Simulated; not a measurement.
# Single-point calculation, with input and output: Si$_{8}$Se$_{9}$ (charge −1)

Si$_{8}$Se$_{9}$, charge −1, multiplicity 2, computed with UKS PBE-D4/def2-SVP.

The geometry comes from this level: PBE-D4/def2-SVP.

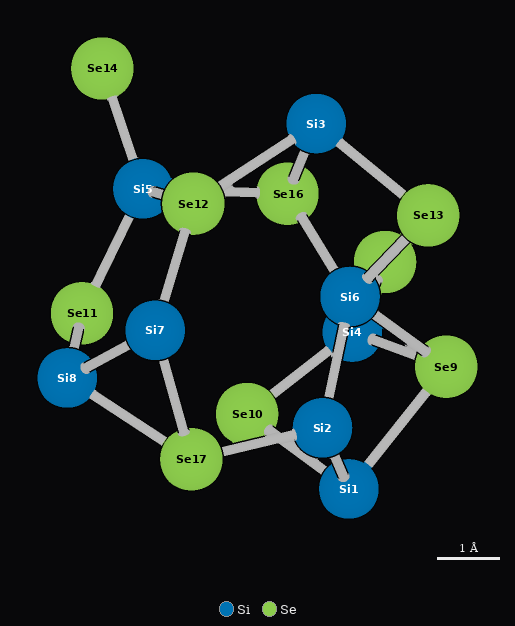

*The structure (ball-and-stick view, seen at a tilt; atoms are numbered from 1 in the order of the input).*

Input file
```yaml
crystal:
  periodic: [false, false, false]
  atoms:
    - {symbol: Si, position_ang: [2.755242, 0.252963, 0.675260]}
    - {symbol: Si, position_ang: [2.177515, -2.120376, 0.416383]}
    - {symbol: Si, position_ang: [-2.275032, -3.341024, 2.202763]}
    - {symbol: Si, position_ang: [0.081479, 1.500596, 1.908171]}
    - {symbol: Si, position_ang: [-2.715726, -1.826390, -0.652482]}
    - {symbol: Si, position_ang: [0.268153, -1.841420, 1.731657]}
    - {symbol: Si, position_ang: [0.147000, -4.521708, -1.712802]}
    - {symbol: Si, position_ang: [-0.122446, -2.547824, -3.120416]}
    - {symbol: Se, position_ang: [1.561171, -0.049298, 2.908922]}
    - {symbol: Se, position_ang: [0.703579, 1.365262, -0.224967]}
    - {symbol: Se, position_ang: [-1.412379, -0.815822, -2.275180]}
    - {symbol: Se, position_ang: [-1.688417, -3.954577, -0.236770]}
    - {symbol: Se, position_ang: [-0.109545, -3.507767, 3.250812]}
    - {symbol: Se, position_ang: [-4.844424, -1.748926, -0.452040]}
    - {symbol: Se, position_ang: [-1.091674, 2.856962, 3.017379]}
    - {symbol: Se, position_ang: [-1.922469, -0.910349, 1.583158]}
    - {symbol: Se, position_ang: [1.961274, -2.728900, -1.823149]}
basis:
  gaussian: {orbitals: def2-SVP, fitting: {mean_field: def2-universal-jkfit}, initial_orbitals: start.molden}
total_charge: -1
magnetization: {spin_polarized: true, initial_magnetization: 1}
hamiltonian: {xc: pbe, dispersion: d4}
output: {orbitals: {seedname: orbitals}}
```

Machine: 2 CPU threads, shared host.

Launched with:
```bash
dft run in.yaml --threads 2 --pin off --events-out ev --progress --plain --max-ram 32768MiB --backend cuda --devices 0, --max-vram 18GiB
```

What the program printed
```
Functional definition: PBE
  name "PBE"
  cite "Perdew, Burke & Ernzerhof, Phys. Rev. Lett. 77, 3865 (1996) doi:10.1103/PhysRevLett.77.3865"
  parent pbe
  parameter kappa = 0.804
  parameter beta = 0.06672455060314922
  exchange = pbe_x(kappa = kappa, mu = beta*pi^2/3)
  correlation = pbe_c(beta = beta)
3418 factors; integrals over basis functions are off by at most 5.3e-3 eV
mean field evaluation 1: about -650970.3763 eV, gradient 2.4e-2 eV
mean field evaluation 2: about -650970.3805 eV, gradient 5.9e-4 eV
mean field evaluation 4: about -650970.3805 eV, gradient 2.6e-5 eV
mean field evaluation 8: about -650962.2442 eV, gradient 3.1e1 eV
mean field evaluation 16: about -650967.4723 eV, gradient 1.1e1 eV
mean field evaluation 32: about -650967.1915 eV, gradient 9.9e0 eV
mean field evaluation 64: about -650969.6684 eV, gradient 1.8e0 eV
mean field -650970.38047874 eV, -23922.7202390220 hartree, gradient 2.6e-5 eV, S^2 0.754123; 7 other end points of the search recorded, 0 dependent functions left out
reference -650970.38053303 eV, -23922.7202410172 hartree; 210, 209 occupied and 222, 223 virtual orbitals, 3418 factors
Total energy: -650973.02319306 eV, -23922.8173569818 hartree
```

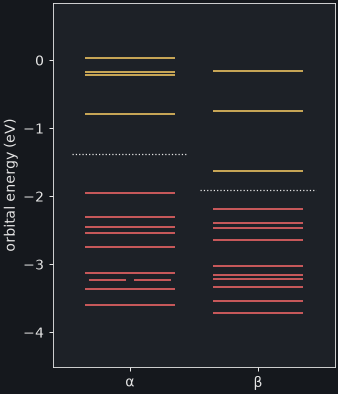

*Orbital energies near the frontier for α and β spins; the dotted line parts filled from empty levels, and levels within 0.02 eV of each other stand side by side.*

α: highest filled −1.96 eV, lowest empty −0.79 eV, 1.17 eV apart; β: highest filled −2.19 eV, lowest empty −1.63 eV, 0.56 eV apart.

Summary

- outcome: converged
- total energy: −650973.0232 eV
- mean-field energy: −650970.3805 eV
- dispersion energy: −2.6427 eV
- ⟨S²⟩: 0.754
- SCF solution under orbital rotations: stable
- HOMO (either spin): −1.96 eV
- LUMO (either spin): −1.63 eV
- wall time: 28 s (CPU time 27 s)
- peak memory: 1.3 GiB

Hardware: one NVIDIA H100 GPU, with 2 threads of AMD EPYC 7R13. The machine and GPU were shared, and the program was a development build.
